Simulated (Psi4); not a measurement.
**C2H3Br (vinyl bromide), step by step**

Wanted: a geometry optimisation (singlet C2H3Br, M06-2X/6-31G*), then the energy (doublet C2H3Br+, UM06-2X/6-31G*), then a geometry optimisation (doublet C2H3Br+, UM06-2X/6-31G*), then a single-point energy (singlet C2H3Br, M06-2X/6-31G*) of C2H3Br. 

The results are computed with Psi4 1.11.

**What was measured.**

From NIST CCCBDB, for the gas: dipole moment 1.42 D.

The runs below are set against these values where they give the same quantity.

## (1) Starting point

C2H3Br has 6 atoms, charge 0, and is taken as a singlet. SMILES: `C=CBr`. The shape is that of a PBE0-D4/def2-TZVP optimisation. The run starts from this shape.

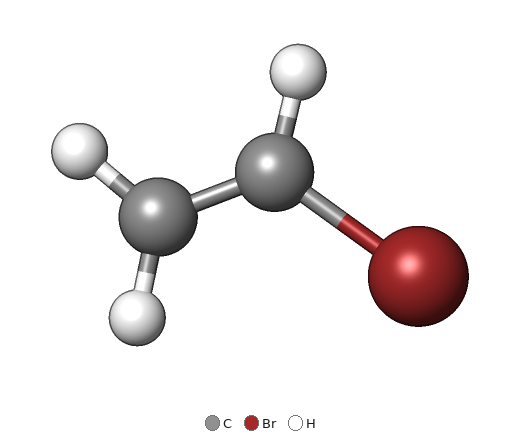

The structure, seen from a chosen angle (carbon grey, bromine red, hydrogen white).

## (2) A geometry optimisation at M06-2X/6-31G(d) (density fitting with def2-universal-jkfit, Cartesian functions) (run 1)

calc.dat

```
memory 1.6 GB

molecule geom {
  0 1
  C     -0.550460     0.207600    -0.473000
  C      0.418150     0.025740     0.403150
  Br     1.201850    -1.649360     0.746820
  H     -0.963860    -0.603240    -1.059290
  H     -0.955390     1.202650    -0.619610
  H      0.849720     0.816610     1.001930
}

set globals {
  basis 6-31G*
  df_basis_scf def2-universal-jkfit
}

e, wfn = optimize("m06-2x", return_wfn=True)
```

The run is started by

```sh
psi4 -n 1 calc.dat calc.out
```

calc.out:

```text
Psi4 1.11 release

gradient() will perform analytic gradient computation.

   => Loading Basis Set <=

    Name: 6-31G*
    Role: ORBITAL
    Keyword: BASIS

         ---------------------------------------------------------
                                   SCF
                              RKS Reference
                        1 Threads,   1525 MiB Core
         ---------------------------------------------------------

  ==> Geometry <==

    Molecular point group: c1
    Full point group: C1

    Geometry (in Angstrom), charge = 0, multiplicity = 1:

       Center              X                  Y                   Z               Mass
    ------------   -----------------  -----------------  -----------------  -----------------
         C           -1.420582783360     1.396342817365    -1.014970390282    12.000000000000
         C           -0.451972783360     1.214482817365    -0.138820390282    12.000000000000
         BR           0.331727216640    -0.460617182635     0.204849609718    78.918337600000
         H           -1.833982783360     0.585502817365    -1.601260390282     1.007825032230
         H           -1.825512783360     2.391392817365    -1.161580390282     1.007825032230
         H           -0.020402783360     2.005352817365     0.459959609718     1.007825032230

  Running in c1 symmetry.

  Rotational constants: A =      1.85550  B =      0.13923  C =      0.12951 [cm^-1]
  Rotational constants: A =  55626.44622  B =   4173.89777  C =   3882.57131 [MHz]
  Nuclear repulsion =  145.186770947368899

  Charge       = 0
  Multiplicity = 1
  Electrons    = 50
  Nalpha       = 25
  Nbeta        = 25

  ==> Algorithm <==

  SCF Algorithm Type is DF.
  DIIS enabled.
  MOM disabled.
  Fractional occupation disabled.
  Guess Type is SAD.
  Energy threshold   = 1.00e-08
  Density threshold  = 1.00e-08
  Integral threshold = 1.00e-12

  ==> Primary Basis <==

  Basis Set: 6-31G*
    Blend: 6-31G*
    Number of shells: 30
    Number of basis functions: 71
    Number of Cartesian functions: 71
    Spherical Harmonics?: false
    Max angular momentum: 2

  ==> DFT Potential <==

   => LibXC <=

    Version 7.1.2

   => Composite Functional: M06-2X <=

    Deriv               =              1
    GGA                 =           TRUE
    Meta                =           TRUE

    Exchange Hybrid     =           TRUE
    MP2 Hybrid          =          FALSE

   => Exchange Functionals <=

    1.0000   XC_HYB_MGGA_X_M06_2X

   => Exact (HF) Exchange <=

    0.5400               HF

   => Correlation Functionals <=

    1.0000   XC_MGGA_C_M06_2X

   => LibXC Density Thresholds  <==

    XC_MGGA_C_M06_2X:  1.00E-12
    XC_HYB_MGGA_X_M06_2X:  1.00E-15

   => Molecular Quadrature <=

    Radial Scheme          =       TREUTLER
    Pruning Scheme         =           NONE
    Nuclear Scheme         =       TREUTLER

    Blocking Scheme        =         OCTREE
    BS radius alpha        =              1
    Pruning alpha          =              1
    Radial Points          =             75
    Spherical Points       =            302
    Total Points           =         128784
    Total Blocks           =           1030
    Max Points             =            256
    Max Functions          =             70
    Weights Tolerance      =       1.00E-15

   => Loading Basis Set <=

    Name: DEF2-UNIVERSAL-JKFIT
    Role: JKFIT
    Keyword: DF_BASIS_SCF

  ==> Integral Setup <==

  DFHelper Memory: AOs need 0.028 GiB; user supplied 0.628 GiB.
  SCF_SUBTYPE=INCORE selected. In-core MEM_DF algorithm will be used.
  Using in-core AOs.

  ==> MemDFJK: Density-Fitted J/K Matrices <==

    J tasked:                   Yes
    K tasked:                   Yes
    wK tasked:                   No
    Memory [MiB]:               643
    Algorithm:                 Core
    Schwarz Cutoff:           1E-12
    Mask sparsity (%):       1.4680
    Fitting Condition:        1E-10

   => Auxiliary Basis Set <=

  Basis Set: DEF2-UNIVERSAL-JKFIT
    Blend: DEF2-UNIVERSAL-JKFIT
    Number of shells: 128
    Number of basis functions: 609
    Number of Cartesian functions: 609
    Spherical Harmonics?: false
    Max angular momentum: 5

  Cached 100.0% of DFT collocation blocks in 0.489 [GiB].

  Minimum eigenvalue in the overlap matrix is 7.2348693628E-04.
  Reciprocal condition number of the overlap matrix is 1.1337673323E-04.
    Using symmetric orthogonalization.

  ==> Pre-Iterations <==

  SCF Guess: Superposition of Atomic Densities via on-the-fly atomic UHF (no occupation information).

   -------------------------
    Irrep   Nso     Nmo
   -------------------------
     A         71      71
   -------------------------
    Total      71      71
   -------------------------

  ==> Iterations <==

                           Total Energy        Delta E     RMS |[F,P]|

[... 2 lines left out ...]
   @DF-RKS iter   2: -2651.65832806829712   -1.55742e-01   1.57690e-02 ADIIS/DIIS
[... 2 lines left out ...]
   @DF-RKS iter   5: -2651.83131456612591   -6.11984e-04   4.93527e-05 DIIS
[... 2 lines left out ...]
   @DF-RKS iter   8: -2651.83132179441418   -6.49165e-08   1.14237e-06 DIIS
[... 2 lines left out ...]
   @DF-RKS iter  11: -2651.83132179935546   -4.54747e-12   4.75821e-09 DIIS
[... 34 lines left out ...]
  @DF-RKS Final Energy: -2651.83132179935546
[... 5 lines left out ...]
    Two-Electron Energy =                1226.8815386759326884
[... 2 lines left out ...]
    VV10 Nonlocal Energy =                  0.0000000000000000
[... 16 lines left out ...]
 Dipole Y            :         -7.9971086            8.5521462            0.5550376
[... 125 lines left out ...]
	                                 ==> Convergence Check <==
[... 8 lines left out ...]
	  Convergence Criteria     1.00e-06 *    3.00e-04 *             o    1.20e-03 *             o~
[... 142 lines left out ...]
   @DF-RKS iter   0: -2651.82131807541236   -2.65182e+03   6.19259e-04
[... 2 lines left out ...]
   @DF-RKS iter   3: -2651.83138843618826   -2.38733e-05   1.42162e-05 DIIS
[... 2 lines left out ...]
   @DF-RKS iter   6: -2651.83138894794729   -3.28828e-09   3.26138e-07 DIIS
[... 2 lines left out ...]
  Energy and wave function converged.
[... 16 lines left out ...]
    Nuclear Repulsion Energy =            144.2117053327328051
[... 2 lines left out ...]
    DFT Exchange-Correlation Energy =     -48.7221597316217583
[... 2 lines left out ...]
    Total Energy =                      -2651.8313889481023580
[... 16 lines left out ...]
 Dipole Z            :          3.7443581           -3.9055971           -0.1612390
[... 95 lines left out ...]
	Measures of convergence in internal coordinates in au.
[... 79 lines left out ...]
    Weights Tolerance      =       1.00E-15
[... 22 lines left out ...]
   @DF-RKS iter   1: -2651.83140482468207    9.80614e-04   1.16124e-05 DIIS
[... 2 lines left out ...]
   @DF-RKS iter   4: -2651.83140529518869   -5.08953e-09   9.51544e-07 DIIS
[... 2 lines left out ...]
   @DF-RKS iter   7: -2651.83140529813545   -6.82121e-12   8.19132e-09 DIIS
[... 13 lines left out ...]
  @DF-RKS Final Energy: -2651.83140529813545
[... 5 lines left out ...]
    Two-Electron Energy =                1226.0441097140951570
[... 2 lines left out ...]
    VV10 Nonlocal Energy =                  0.0000000000000000
[... 16 lines left out ...]
 Dipole Y            :         -8.0446873            8.6126868            0.5679995
[... 94 lines left out ...]
	                                 ==> Convergence Check <==
[... 8 lines left out ...]
	  Convergence Criteria     1.00e-06 *    3.00e-04 *             o    1.20e-03 *             o
[... 94 lines left out ...]
   @DF-RKS iter   0: -2651.83144540910416   -2.65183e+03   2.61294e-05
[... 2 lines left out ...]
   @DF-RKS iter   3: -2651.83140742551086   -3.11411e-08   6.07970e-07 DIIS
[... 2 lines left out ...]
   @DF-RKS iter   6: -2651.83140742659634   -5.77529e-11   2.35451e-08 DIIS
[... 29 lines left out ...]
    Final Occupation by Irrep:
[... 5 lines left out ...]
  @DF-RKS Final Energy: -2651.83140742659543

   => Energetics <=

    Nuclear Repulsion Energy =            144.3398453266746060
    One-Electron Energy =               -3973.4997835703898090
    Two-Electron Energy =                1226.0512957571863808
    DFT Exchange-Correlation Energy =     -48.7227649400667531
    Empirical Dispersion Energy =           0.0000000000000000
    VV10 Nonlocal Energy =                  0.0000000000000000
    Total Energy =                      -2651.8314074265954332

Computation Completed

Properties will be evaluated at   0.000000,   0.000000,   0.000000 [a0]

Properties computed using the SCF density matrix

 Multipole Moments:

 ------------------------------------------------------------------------------------
     Multipole            Electronic (a.u.)      Nuclear  (a.u.)        Total (a.u.)
 ------------------------------------------------------------------------------------

 L = 1.  Multiply by 2.5417464519 to convert [e a0] to [Debye]
 Dipole X            :          5.9522390           -6.2650433           -0.3128043
 Dipole Y            :         -8.0436268            8.6126664            0.5690397
 Dipole Z            :          3.7286154           -3.8895814           -0.1609661
 Magnitude           :                                                    0.6690013

 ------------------------------------------------------------------------------------

	total time  =          2 seconds =       0.03 minutes

         ------------------------------------------------------------
                                   SCF GRAD
         ------------------------------------------------------------

  ==> Geometry <==

    Molecular point group: c1
    Full point group: C1

    Geometry (in Angstrom), charge = 0, multiplicity = 1:

       Center              X                  Y                   Z               Mass
    ------------   -----------------  -----------------  -----------------  -----------------
         C           -1.425281676568     1.406121322199    -1.017103552144    12.000000000000
         C           -0.453419168318     1.227632547177    -0.137068950574    12.000000000000
         BR           0.332808787368    -0.464484098419     0.204956826898    78.918337600000
         H           -1.837677535809     0.592504129965    -1.603118715709     1.007825032230
         H           -1.833319678155     2.401383542260    -1.166594581059     1.007825032230
         H           -0.020423399844     2.018159354599     0.462981521344     1.007825032230

  Nuclear repulsion =  144.339845326674606

   => Molecular Quadrature <=

    Radial Scheme          =       TREUTLER
    Pruning Scheme         =           NONE
    Nuclear Scheme         =       TREUTLER

    Blocking Scheme        =         OCTREE
    BS radius alpha        =              1
    Pruning alpha          =              1
    Radial Points          =             75
    Spherical Points       =            302
    Total Points           =         128798
    Total Blocks           =           1019
    Max Points             =            256
    Max Functions          =             70
    Weights Tolerance      =       1.00E-15

  -Total Gradient:
     Atom            X                  Y                   Z
    ------   -----------------  -----------------  -----------------
       1       -0.000133924059     0.000191310193    -0.000081429764
       2       -0.000084851544     0.000282239650    -0.000014328134
       3       -0.000046131866     0.000379873739     0.000047770441
       4       -0.000079328404     0.000162353066    -0.000036937301
       5       -0.000174722898     0.000192130579    -0.000119077114
       6       -0.000193849721     0.000391549577    -0.000090490457

	total time  =          1 seconds =       0.02 minutes

    			-----------------------------------------

    			 OPTKING 3.0: for geometry optimizations

    			        with contributions from

    			-----------------------------------------

	                            ===> Fragment 1 <==

	 Z (Atomic Numbers)          Masses                          Geom
	       6.000000            12.000000         -2.69339202  2.65718420 -1.92204715
	       6.000000            12.000000         -0.85683805  2.31988930 -0.25902278
	      35.000000            78.918338          0.62891746 -0.87774774  0.38731227
	       1.000000             1.007825         -3.47270725  1.11967053 -3.02945532
	       1.000000             1.007825         -3.46447209  4.53795722 -2.20454426
	       1.000000             1.007825         -0.03859463  3.81376846  0.87490828

	 - Coordinate -           - BOHR/RAD -       - ANG/DEG -
	 R(1,2)           =         2.500470           1.323192
	 R(1,4)           =         2.048813           1.084185
	 R(1,5)           =         2.052237           1.085997
[... 11 lines of this table left out ...]
	 D(5,1,2,6)       =        -0.000000          -0.000000

	        --- Internal Coordinate Step in ANG or DEG, aJ/ANG or AJ/DEG ---
	-------------------------------------------------------------------------------
	           Coordinate      Previous         Force          Change          New
	           ----------      --------        ------          ------        ------
	               R(1,2)       1.32319       -0.00017       -0.00002       1.32317
	               R(1,4)       1.08418       -0.00002       -0.00001       1.08418
	               R(1,5)       1.08600       -0.00007       -0.00001       1.08599
[... 11 lines of this table left out ...]
	           D(5,1,2,6)      -0.00000        0.00000        0.00000       0.00000
	-------------------------------------------------------------------------------

	                                 ==> Convergence Check <==

	Measures of convergence in internal coordinates in au.

	Criteria marked as inactive (o), active & met (*), and active & unmet ( ).

	----------------------------------------------------------------------------------------------
	   Step    Total Energy     Delta E     Max Force     RMS Force      Max Disp      RMS Disp
	----------------------------------------------------------------------------------------------
	  Convergence Criteria     1.00e-06 *    3.00e-04 *             o    1.20e-03 *             o
	----------------------------------------------------------------------------------------------
	     4   -2651.83140743   -2.13e-06      3.16e-05 *    1.55e-05 o    2.91e-04 *    1.17e-04 o  ~
	----------------------------------------------------------------------------------------------

Next Geometry in Ang
	Fragment 1 (Ang)

	    C  -1.4253030588   1.4061869714  -1.0171010633
	    C  -0.4534618386   1.2277289811  -0.1370688508
	   Br   0.3327519591  -0.4644743528   0.2048877544
	    H  -1.8375720343   0.5924469431  -1.6030211283
	    H  -1.8334408987   2.4013738023  -1.1667362082
	    H  -0.0202868000   2.0180544526   0.4630920449

    Final optimized geometry and variables:
    Molecular point group: c1
    Full point group: C1

    Geometry (in Angstrom), charge = 0, multiplicity = 1:

    C           -1.425281676568     1.406121322199    -1.017103552144
    C           -0.453419168318     1.227632547177    -0.137068950574
    BR           0.332808787368    -0.464484098419     0.204956826898
    H           -1.837677535809     0.592504129965    -1.603118715709
    H           -1.833319678155     2.401383542260    -1.166594581059
    H           -0.020423399844     2.018159354599     0.462981521344

    Psi4 run time: 0:00:15.93

[set-up sections that repeat, and orbital energies of the middle runs, are left out above]
```

Standard output:

```text
Optimizer: Optimization complete!
```

Wall time 17 s (1 thread of Intel Xeon 6975P-C (Granite Rapids), shared host); peak memory 0.79 GiB.

Steps, from the record of the run:

```
step  energy from the first frame kept (eV)  largest force (eV/Å)
   0                                 0.0000                0.3498
   1                                -0.0018                0.0879
   2                                -0.0023                0.0302
   3                                -0.0023                0.0229
```

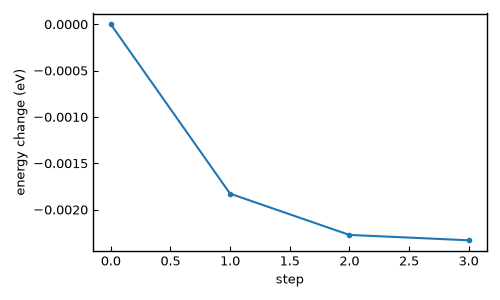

Energy along the run.

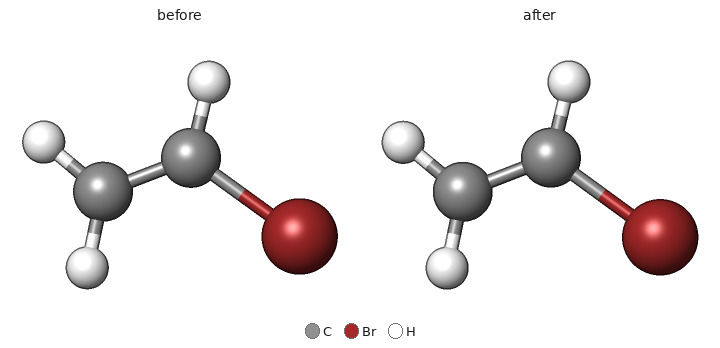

Before and after, at one scale.

After the run. Bond lengths: C1–C2 1.323 Å, C2–Br3 1.897 Å, C1–H4 1.084 Å, C1–H5 1.086 Å, C2–H6 1.083 Å. Angles: C1–C2–Br3 123.0°, C1–C2–H6 124.3°, Br3–C2–H6 112.7°, C2–C1–H4 122.5°, C2–C1–H5 119.4°, H4–C1–H5 118.1°.

## (3) The doublet cation: a single-point energy at UM06-2X/6-31G(d) (density fitting with def2-universal-jkfit, Cartesian functions) (run 2)

job.in

```
memory 1600 MB

molecule {
  1 2
  C     -0.555159     0.217379    -0.475133
  C      0.416704     0.038890     0.404901
  Br     1.202932    -1.653227     0.746927
  H     -0.967555    -0.596239    -1.061148
  H     -0.963197     1.212641    -0.624624
  H      0.849699     0.829417     1.004952
  symmetry c1
}

set reference uks
set df_basis_scf def2-universal-jkfit

E = energy("m06-2x/6-31G*")
print_variables()
```

The run is started by

```sh
psi4 job.in job.out -n 1
```

job.out (excerpt; [...] marks lines left out):

```text
[...]
  Running in c1 symmetry.
[...]
  Nuclear repulsion =  144.339822327690371
[...]
  Multiplicity = 2
[...]
  Nalpha       = 25
  Nbeta        = 24
[...]
    Number of basis functions: 71
[...]
   @DF-UKS iter   1: -2651.22994072581696   -1.40461e+00   2.03236e-02 DIIS/ADIIS
[...]
   @DF-UKS iter  11: -2651.46889010316727   -3.80484e-07   9.43271e-07 DIIS
[...]
   @S^2 Observed:                7.649056663E-01
[...]
    Orbital Energies [Eh]
    ---------------------
    Alpha Occupied:
       1A   -485.657613     2A    -63.644150     3A    -57.473703
       4A    -57.472526     5A    -57.469506     6A    -10.886940
       7A    -10.851346     8A     -9.312434     9A     -7.135129
      10A     -7.134383    11A     -7.122276    12A     -3.148821
      13A     -3.148162    14A     -3.138649    15A     -3.137984
      16A     -3.135152    17A     -1.207227    18A     -1.113355
      19A     -0.918165    20A     -0.813156    21A     -0.772450
      22A     -0.685490    23A     -0.683098    24A     -0.609810
      25A     -0.597444
    Alpha Virtual:
[...]
  @DF-UKS Final Energy: -2651.46889010316727
   => Energetics <=
    Nuclear Repulsion Energy =            144.3398223276903707
    One-Electron Energy =               -3959.5949743336154825
    Two-Electron Energy =                1212.3391455178189062
    DFT Exchange-Correlation Energy =     -48.5528836150611554
    Empirical Dispersion Energy =           0.0000000000000000
    VV10 Nonlocal Energy =                  0.0000000000000000
    Total Energy =                      -2651.4688901031672685
  UHF NO Occupations:
  HONO-2 :   23  A 1.9997564
  HONO-1 :   24  A 1.9933067
[...]
 Multipole Moments:
 ------------------------------------------------------------------------------------
     Multipole            Electronic (a.u.)      Nuclear  (a.u.)        Total (a.u.)
 ------------------------------------------------------------------------------------
 L = 1.  Multiply by 2.5417464519 to convert [e a0] to [Debye]
 Dipole X            :          5.1597719           -6.2650457           -1.1052738
 Dipole Y            :         -7.1188252            8.6126677            1.4938425
 Dipole Z            :          3.1972696           -3.8895801           -0.6923105
 Magnitude           :                                                    1.9830505
[...]
```

Run time: 6.9 s. Hardware: 1 thread of Intel Xeon 6975P-C (Granite Rapids), shared host; peak memory 0.75 GiB.

[end of part 1 of 2]
